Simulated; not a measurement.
# How phonons limit the conductivity of Sr

Strontium (Sr, space group Fm3̄m, No. 225), with a = 6.021 Å. Computed with PBE: phonons by linear response on 4 × 4 × 4 wavevectors and couplings interpolated to a 28 × 28 × 28 mesh, at the computed lattice constants.

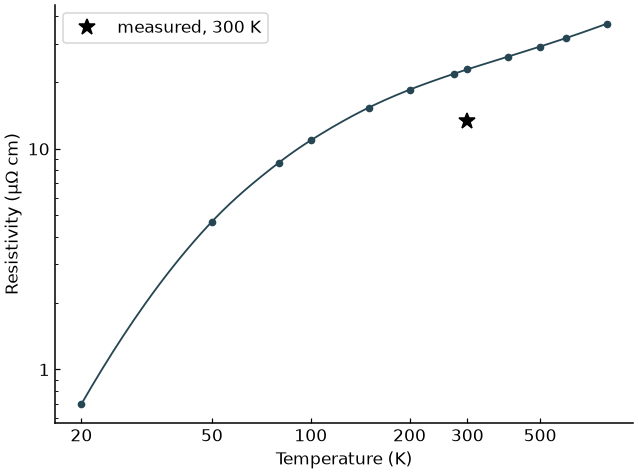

At 300 K scattering by phonons gives 22.9 μΩ cm. The measured resistivity of Sr is 13.4 μΩ cm, so the calculation is 71 % too high. Between 20 and 50 K the resistivity rises as T to the power 2.1: fewer phonons are excited, and those that are scatter electrons through small angles. Impurities, defects and surfaces, which add to the resistivity of a real sample, are left out.

Measured cost: 34 s on 1 × NVIDIA GB200 (shared by up to 2 runs) with 16 threads of Arm Neoverse V2, shared host (DFPT phonons and electron-phonon coupling, PBE, Sr, 1 atom, k-mesh 16×16×16, cutoff 420 eV, q-mesh 4×4×4, dense mesh 28×28×28).
